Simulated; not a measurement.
# SiH2O (singlet): PBE, r2SCAN, PBE0, B3LYP, r2SCANh, wB97M-V over vertical spin and charge gaps and displaced geometries, cc-pVDZ, part 2 of 3

Gaussian basis; cc-pVDZ, all electrons in the functionals.

**13. PBE0, charge 0, triplet**

in.yaml reads:

```yaml
crystal:
  periodic: [false, false, false]
  atoms:
    - {symbol: Si, position_ang: [0.000000, 0.000000, 0.489694]}
    - {symbol: O, position_ang: [0.000000, 0.000000, -1.026105]}
    - {symbol: H, position_ang: [0.000000, 1.230909, 1.321383]}
    - {symbol: H, position_ang: [0.000000, -1.230909, 1.321383]}
basis:
  gaussian: {orbitals: cc-pVDZ}
magnetization: {spin_polarized: true, initial_magnetization: 2}
hamiltonian: {xc: {name: PBE0}}
output: {forces: true, orbitals: {seedname: orbitals}}
```

Started as:

```sh
> dft run in.yaml --threads 1 --pin off --events-out ev --progress --plain --max-ram 2393MiB
```

The program printed:

```text
Functional definition: PBE0
  name "PBE0"
  cite "Adamo & Barone, J. Chem. Phys. 110, 6158 (1999) doi:10.1063/1.478522"
  cite "Perdew, Burke & Ernzerhof, Phys. Rev. Lett. 77, 3865 (1996) doi:10.1103/PhysRevLett.77.3865"
  parent pbe
  parameter a = 0.25
  parameter kappa = 0.804
  parameter beta = 0.06672455060314922
  exchange = (1 - a)*pbe_x(kappa = kappa, mu = beta*pi^2/3) + a*exact_x
  correlation = pbe_c(beta = beta)
397 factors; integrals over basis functions are off by at most 1.2e-3 eV
mean field evaluation 1: about -9941.6189 eV, gradient 3.4e1 eV
mean field evaluation 2: about -9913.3943 eV, gradient 8.4e1 eV
mean field evaluation 4: about -9946.8949 eV, gradient 3.7e0 eV
mean field evaluation 8: about -9947.0615 eV, gradient 9.8e-2 eV
mean field evaluation 16: about -9947.0616 eV, gradient 5.7e-5 eV
mean field -9947.06161945 eV, -365.5477721544 hartree, gradient 9.8e-6 eV, S^2 2.006929; 1 other end points of the search recorded, 0 dependent functions left out
the calculation of the forces begins
reference -9947.06164083 eV, -365.5477729399 hartree; 13, 11 occupied and 29, 31 virtual orbitals, 397 factors
Total energy: -9947.06164083 eV, -365.5477729399 hartree
Atom 0 at     0.000000     0.000000     0.489694 Å, force     0.000000     0.000000     8.787328 eV/Å
Atom 1 at     0.000000     0.000000    -1.026105 Å, force     0.000000    -0.000000    -7.983515 eV/Å
Atom 2 at     0.000000     1.230909     1.321383 Å, force    -0.000000     0.286024    -0.401907 eV/Å
Atom 3 at     0.000000    -1.230909     1.321383 Å, force     0.000000    -0.286024    -0.401907 eV/Å
Dipole moment:     0.000000    -0.000000     0.239372 e Å
```

Run time: 2 s. Hardware: 1 thread of Intel Xeon Platinum 8259CL at 2.50GHz, shared host.

From the report: ⟨S²⟩ of the determinant 2.007 (pure triplet: 2.00).

From charge 0, singlet: +83.0 kcal/mol.

**14. PBE0, charge 1, doublet**

in.yaml: that of step 13 with these lines changed.

```diff
@@ -9,4 +9,5 @@
   gaussian: {orbitals: cc-pVDZ}
-magnetization: {spin_polarized: true, initial_magnetization: 2}
+total_charge: 1
+magnetization: {spin_polarized: true, initial_magnetization: 1}
 hamiltonian: {xc: {name: PBE0}}
-output: {forces: true, orbitals: {seedname: orbitals}}
+output: {orbitals: {seedname: orbitals}}
```

Launched as before.

The program printed, shortened:

```text
Functional definition: PBE0
  name "PBE0"
  cite "Adamo & Barone, J. Chem. Phys. 110, 6158 (1999) doi:10.1063/1.478522"
  cite "Perdew, Burke & Ernzerhof, Phys. Rev. Lett. 77, 3865 (1996) doi:10.1103/PhysRevLett.77.3865"
  parent pbe
[...]
397 factors; integrals over basis functions are off by at most 1.2e-3 eV
[...]
mean field -9940.11234932 eV, -365.2923911875 hartree, gradient 4.6e-5 eV, S^2 0.758850; 1 other end points of the search recorded, 0 dependent functions left out
reference -9940.11236847 eV, -365.2923918912 hartree; 12, 11 occupied and 30, 31 virtual orbitals, 397 factors
Total energy: -9940.11236847 eV, -365.2923918912 hartree
```

Wall time 1.3 s (1 thread of Intel Xeon Platinum 8259CL at 2.50GHz, shared host).

From the report: ⟨S²⟩ of the determinant 0.759 (pure doublet: 0.75).

From charge 0, singlet: +243.3 kcal/mol.

**15. PBE0, displaced geometry v1**

in.yaml reads:

```yaml
crystal:
  periodic: [false, false, false]
  atoms:
    - {symbol: Si, position_ang: [0.000475, 0.005088, 0.495264]}
    - {symbol: O, position_ang: [-0.000358, -0.011055, -1.031688]}
    - {symbol: H, position_ang: [0.047606, 1.279165, 1.273187]}
    - {symbol: H, position_ang: [-0.055171, -1.245468, 1.302990]}
basis:
  gaussian: {orbitals: cc-pVDZ}
hamiltonian: {xc: {name: PBE0}}
output: {orbitals: {seedname: orbitals}}
```

Launched as before.

The program printed, shortened:

```text
Functional definition: PBE0
  name "PBE0"
  cite "Adamo & Barone, J. Chem. Phys. 110, 6158 (1999) doi:10.1063/1.478522"
  cite "Perdew, Burke & Ernzerhof, Phys. Rev. Lett. 77, 3865 (1996) doi:10.1103/PhysRevLett.77.3865"
  parent pbe
[...]
397 factors; integrals over basis functions are off by at most 1.2e-3 eV
[...]
mean field -9950.67285250 eV, -365.6804825211 hartree, gradient 4.3e-5 eV, S^2 0.000000; 0 other end points of the search recorded, 0 dependent functions left out
reference -9950.67287192 eV, -365.6804832346 hartree; 12, 12 occupied and 30, 30 virtual orbitals, 397 factors
Total energy: -9950.67287192 eV, -365.6804832346 hartree
```

Run time: 0.63 s. Hardware: 1 thread of Intel Xeon Platinum 8259CL at 2.50GHz, shared host.

From charge 0, singlet: -0.2 kcal/mol.

The fields below are evaluated on a grid from the run's orbitals.

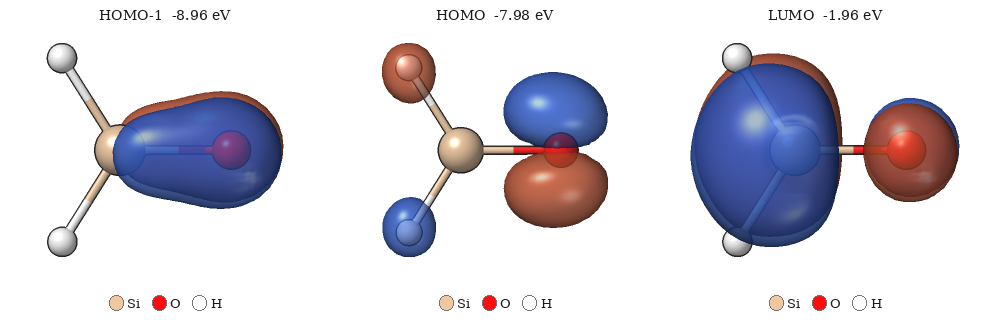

Frontier orbitals at PBE0/cc-pVDZ; each surface holds 70 % of the orbital's density, blue and red mark the sign.

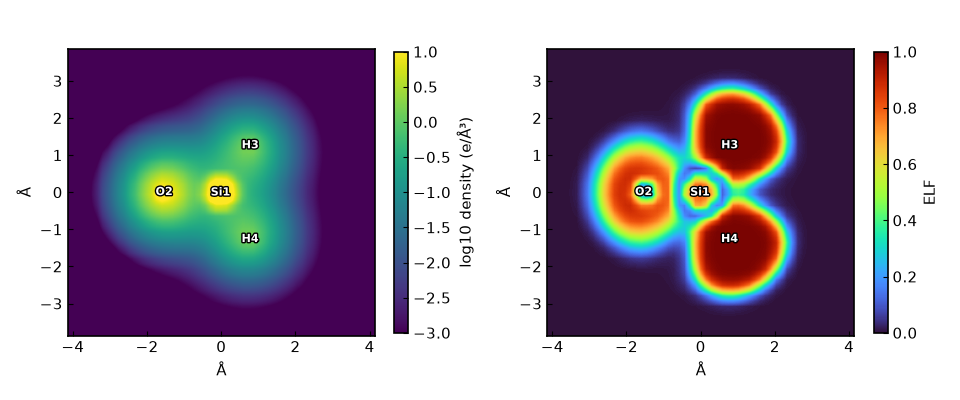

Density (left) and ELF (right) in a plane through or near 4 of the atoms.

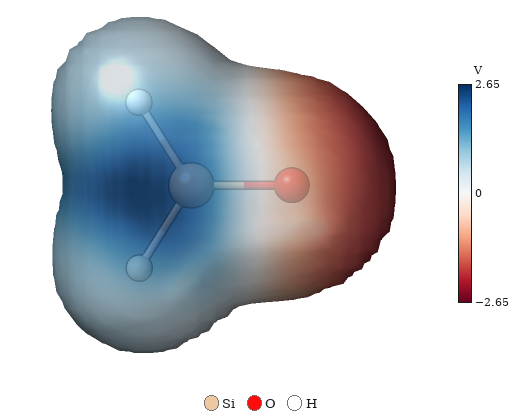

Electrostatic potential on the surface of density 0.002 e/bohr³; red is low, blue high. It runs from -2.06 V near O2 to 2.65 V near Si1.

**16. PBE0, displaced geometry v2**

in.yaml reads:

```yaml
crystal:
  periodic: [false, false, false]
  atoms:
    - {symbol: Si, position_ang: [0.059262, -0.000646, 0.485123]}
    - {symbol: O, position_ang: [-0.105612, 0.007728, -1.019082]}
    - {symbol: H, position_ang: [-0.028992, 1.206213, 1.320226]}
    - {symbol: H, position_ang: [0.054117, -1.310875, 1.338440]}
basis:
  gaussian: {orbitals: cc-pVDZ}
hamiltonian: {xc: {name: PBE0}}
output: {orbitals: {seedname: orbitals}}
```

Launched as before.

The program printed, shortened:

```text
Functional definition: PBE0
  name "PBE0"
  cite "Adamo & Barone, J. Chem. Phys. 110, 6158 (1999) doi:10.1063/1.478522"
  cite "Perdew, Burke & Ernzerhof, Phys. Rev. Lett. 77, 3865 (1996) doi:10.1103/PhysRevLett.77.3865"
  parent pbe
[...]
397 factors; integrals over basis functions are off by at most 1.3e-3 eV
[...]
mean field -9950.59136966 eV, -365.6774880817 hartree, gradient 7.2e-6 eV, S^2 0.000000; 0 other end points of the search recorded, 0 dependent functions left out
reference -9950.59138922 eV, -365.6774888008 hartree; 12, 12 occupied and 30, 30 virtual orbitals, 397 factors
Total energy: -9950.59138922 eV, -365.6774888008 hartree
```

Wall time 0.66 s (1 thread of Intel Xeon Platinum 8259CL at 2.50GHz, shared host).

From charge 0, singlet: +1.6 kcal/mol.

**17. B3LYP, charge 0, singlet**

in.yaml reads:

```yaml
crystal:
  periodic: [false, false, false]
  atoms:
    - {symbol: Si, position_ang: [0.000000, 0.000000, 0.489694]}
    - {symbol: O, position_ang: [0.000000, 0.000000, -1.026105]}
    - {symbol: H, position_ang: [0.000000, 1.230909, 1.321383]}
    - {symbol: H, position_ang: [0.000000, -1.230909, 1.321383]}
basis:
  gaussian: {orbitals: cc-pVDZ}
hamiltonian: {xc: {name: B3LYP}}
```

The command is unchanged.

The program printed, shortened:

```text
Functional definition: B3LYP
  name "B3LYP"
  cite "Stephens, Devlin, Chabalowski & Frisch, J. Phys. Chem. 98, 11623 (1994) doi:10.1021/j100096a001"
  cite "Becke, Phys. Rev. A 38, 3098 (1988) doi:10.1103/PhysRevA.38.3098"
  cite "Lee, Yang & Parr, Phys. Rev. B 37, 785 (1988) doi:10.1103/PhysRevB.37.785"
  cite "Vosko, Wilk & Nusair, Can. J. Phys. 58, 1200 (1980) doi:10.1139/p80-159"
[...]
397 factors; integrals over basis functions are off by at most 1.2e-3 eV
[...]
mean field -9956.88898706 eV, -365.9089212525 hartree, gradient 5.2e-6 eV, S^2 0.000000; 0 other end points of the search recorded, 0 dependent functions left out
reference -9956.88916497 eV, -365.9089277907 hartree; 12, 12 occupied and 30, 30 virtual orbitals, 397 factors
Total energy: -9956.88916497 eV, -365.9089277907 hartree
```

Run time: 0.69 s. Hardware: 1 thread of Intel Xeon Platinum 8259CL at 2.50GHz, shared host.

**18. B3LYP, charge 0, triplet**

in.yaml: that of step 17 with these lines changed.

```diff
@@ -9,2 +9,3 @@
   gaussian: {orbitals: cc-pVDZ}
+magnetization: {spin_polarized: true, initial_magnetization: 2}
 hamiltonian: {xc: {name: B3LYP}}
```

Same command.

The program printed, shortened:

```text
Functional definition: B3LYP
  name "B3LYP"
  cite "Stephens, Devlin, Chabalowski & Frisch, J. Phys. Chem. 98, 11623 (1994) doi:10.1021/j100096a001"
  cite "Becke, Phys. Rev. A 38, 3098 (1988) doi:10.1103/PhysRevA.38.3098"
  cite "Lee, Yang & Parr, Phys. Rev. B 37, 785 (1988) doi:10.1103/PhysRevB.37.785"
  cite "Vosko, Wilk & Nusair, Can. J. Phys. 58, 1200 (1980) doi:10.1139/p80-159"
[...]
397 factors; integrals over basis functions are off by at most 1.2e-3 eV
[...]
mean field -9953.16515357 eV, -365.7720728962 hartree, gradient 1.3e-5 eV, S^2 2.005956; 1 other end points of the search recorded, 0 dependent functions left out
reference -9953.16534086 eV, -365.7720797789 hartree; 13, 11 occupied and 29, 31 virtual orbitals, 397 factors
Total energy: -9953.16534086 eV, -365.7720797789 hartree
```

It took 1.4 s on 1 thread of Intel Xeon Platinum 8259CL at 2.50GHz, shared host.

From the report: ⟨S²⟩ of the determinant 2.006 (pure triplet: 2.00).

From charge 0, singlet: +85.9 kcal/mol.

**19. B3LYP, charge 1, doublet**

in.yaml: that of step 18 with these lines changed.

```diff
@@ -9,3 +9,4 @@
   gaussian: {orbitals: cc-pVDZ}
-magnetization: {spin_polarized: true, initial_magnetization: 2}
+total_charge: 1
+magnetization: {spin_polarized: true, initial_magnetization: 1}
 hamiltonian: {xc: {name: B3LYP}}
```

Same command.

The program printed, shortened:

```text
Functional definition: B3LYP
  name "B3LYP"
  cite "Stephens, Devlin, Chabalowski & Frisch, J. Phys. Chem. 98, 11623 (1994) doi:10.1021/j100096a001"
  cite "Becke, Phys. Rev. A 38, 3098 (1988) doi:10.1103/PhysRevA.38.3098"
  cite "Lee, Yang & Parr, Phys. Rev. B 37, 785 (1988) doi:10.1103/PhysRevB.37.785"
  cite "Vosko, Wilk & Nusair, Can. J. Phys. 58, 1200 (1980) doi:10.1139/p80-159"
[...]
397 factors; integrals over basis functions are off by at most 1.2e-3 eV
[...]
mean field -9946.28378330 eV, -365.5191872032 hartree, gradient 1.9e-5 eV, S^2 0.758116; 1 other end points of the search recorded, 0 dependent functions left out
reference -9946.28395341 eV, -365.5191934546 hartree; 12, 11 occupied and 30, 31 virtual orbitals, 397 factors
Total energy: -9946.28395341 eV, -365.5191934546 hartree
```

Run time: 1.4 s. Hardware: 1 thread of Intel Xeon Platinum 8259CL at 2.50GHz, shared host.

From the report: ⟨S²⟩ of the determinant 0.758 (pure doublet: 0.75).

From charge 0, singlet: +244.6 kcal/mol.

**20. B3LYP, displaced geometry v1**

in.yaml reads:

```yaml
crystal:
  periodic: [false, false, false]
  atoms:
    - {symbol: Si, position_ang: [0.000475, 0.005088, 0.495264]}
    - {symbol: O, position_ang: [-0.000358, -0.011055, -1.031688]}
    - {symbol: H, position_ang: [0.047606, 1.279165, 1.273187]}
    - {symbol: H, position_ang: [-0.055171, -1.245468, 1.302990]}
basis:
  gaussian: {orbitals: cc-pVDZ}
hamiltonian: {xc: {name: B3LYP}}
```

Same command.

The program printed, shortened:

```text
Functional definition: B3LYP
  name "B3LYP"
  cite "Stephens, Devlin, Chabalowski & Frisch, J. Phys. Chem. 98, 11623 (1994) doi:10.1021/j100096a001"
  cite "Becke, Phys. Rev. A 38, 3098 (1988) doi:10.1103/PhysRevA.38.3098"
  cite "Lee, Yang & Parr, Phys. Rev. B 37, 785 (1988) doi:10.1103/PhysRevB.37.785"
  cite "Vosko, Wilk & Nusair, Can. J. Phys. 58, 1200 (1980) doi:10.1139/p80-159"
[...]
397 factors; integrals over basis functions are off by at most 1.2e-3 eV
[...]
mean field -9956.90048744 eV, -365.9093438838 hartree, gradient 5.7e-6 eV, S^2 0.000000; 0 other end points of the search recorded, 0 dependent functions left out
reference -9956.90066652 eV, -365.9093504649 hartree; 12, 12 occupied and 30, 30 virtual orbitals, 397 factors
Total energy: -9956.90066652 eV, -365.9093504649 hartree
```

Wall time 0.66 s (1 thread of Intel Xeon Platinum 8259CL at 2.50GHz, shared host).

From charge 0, singlet: -0.3 kcal/mol.

**21. B3LYP, displaced geometry v2**

in.yaml reads:

```yaml
crystal:
  periodic: [false, false, false]
  atoms:
    - {symbol: Si, position_ang: [0.059262, -0.000646, 0.485123]}
    - {symbol: O, position_ang: [-0.105612, 0.007728, -1.019082]}
    - {symbol: H, position_ang: [-0.028992, 1.206213, 1.320226]}
    - {symbol: H, position_ang: [0.054117, -1.310875, 1.338440]}
basis:
  gaussian: {orbitals: cc-pVDZ}
hamiltonian: {xc: {name: B3LYP}}
```

Same command.

The program printed, shortened:

```text
Functional definition: B3LYP
  name "B3LYP"
  cite "Stephens, Devlin, Chabalowski & Frisch, J. Phys. Chem. 98, 11623 (1994) doi:10.1021/j100096a001"
  cite "Becke, Phys. Rev. A 38, 3098 (1988) doi:10.1103/PhysRevA.38.3098"
  cite "Lee, Yang & Parr, Phys. Rev. B 37, 785 (1988) doi:10.1103/PhysRevB.37.785"
  cite "Vosko, Wilk & Nusair, Can. J. Phys. 58, 1200 (1980) doi:10.1139/p80-159"
[...]
397 factors; integrals over basis functions are off by at most 1.3e-3 eV
[...]
mean field -9956.81709865 eV, -365.9062794022 hartree, gradient 3.3e-5 eV, S^2 0.000000; 0 other end points of the search recorded, 0 dependent functions left out
reference -9956.81727906 eV, -365.9062860321 hartree; 12, 12 occupied and 30, 30 virtual orbitals, 397 factors
Total energy: -9956.81727906 eV, -365.9062860321 hartree
```

Wall time 0.69 s (1 thread of Intel Xeon Platinum 8259CL at 2.50GHz, shared host).

From charge 0, singlet: +1.7 kcal/mol.

**22. r2SCANh, charge 0, singlet**

in.yaml reads:

```yaml
crystal:
  periodic: [false, false, false]
  atoms:
    - {symbol: Si, position_ang: [0.000000, 0.000000, 0.489694]}
    - {symbol: O, position_ang: [0.000000, 0.000000, -1.026105]}
    - {symbol: H, position_ang: [0.000000, 1.230909, 1.321383]}
    - {symbol: H, position_ang: [0.000000, -1.230909, 1.321383]}
basis:
  gaussian: {orbitals: cc-pVDZ}
hamiltonian: {xc: {name: r2SCANh}}
```

The command is unchanged.

The program printed, shortened:

```text
Functional definition: r2SCANh
  name "r2SCANh"
  cite "Bursch, Neugebauer, Ehlert & Grimme, J. Chem. Phys. 156, 134105 (2022) doi:10.1063/5.0086040"
  cite "Furness, Kaplan, Ning, Perdew & Sun, J. Phys. Chem. Lett. 11, 8208 (2020) doi:10.1021/acs.jpclett.0c02405"
  cite "Furness, Kaplan, Ning, Perdew & Sun, J. Phys. Chem. Lett. 11, 9248 (2020) doi:10.1021/acs.jpclett.0c03077"
  parent r2scan
[...]
397 factors; integrals over basis functions are off by at most 1.2e-3 eV
[...]
mean field -9954.31784746 eV, -365.8144336151 hartree, gradient 6.4e-5 eV, S^2 0.000000; 0 other end points of the search recorded, 0 dependent functions left out
reference -9954.31785424 eV, -365.8144338645 hartree; 12, 12 occupied and 30, 30 virtual orbitals, 397 factors
Total energy: -9954.31785424 eV, -365.8144338645 hartree
```

It took 1.1 s on 1 thread of Intel Xeon Platinum 8259CL at 2.50GHz, shared host.

(Continued in part 3 of 3.)
